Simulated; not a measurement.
# Relaxation around As on the O site in CaO

As on the O site in CaO, a crystal with space group Fm3̄m: neutral, in a supercell of 54 atoms whose total spin moment was set to 1 μB. The atoms were relaxed with r²SCAN.

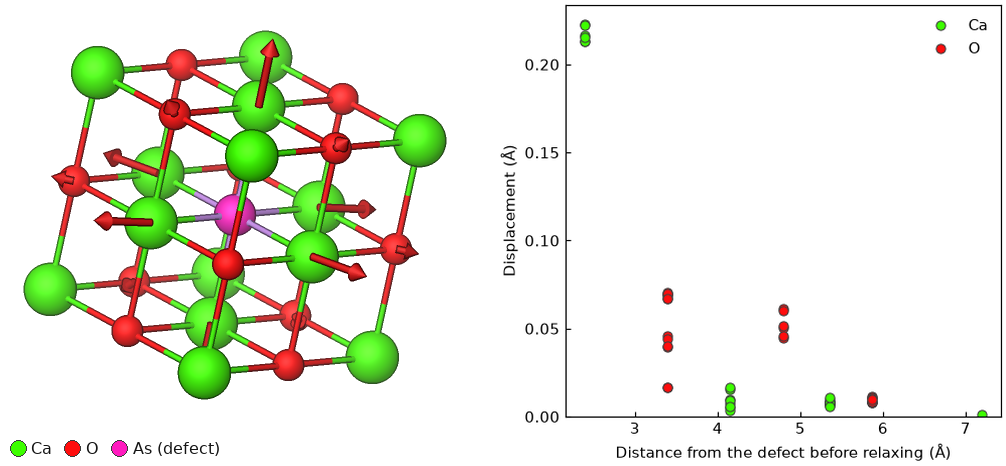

Left: the surroundings of the defect before relaxing, with arrows 7 times as long as the displacements. Right: how far each other atom moves.

The nearest neighbours of the As atom are six Ca. Their distance from it grows from 2.40 to 2.61 Å on average. The largest displacement of another atom is 0.22 Å; beyond 5.1 Å, half the shortest distance between a defect and its periodic image, no atom moves by more than 0.02 Å.

The run (relaxation of atoms, r2SCAN, spin-polarised, Ca27AsO26, 54 atoms, k-mesh 1×1×1, cutoff 500 eV) took 12 min on 4 threads of Arm Neoverse V1, shared host.
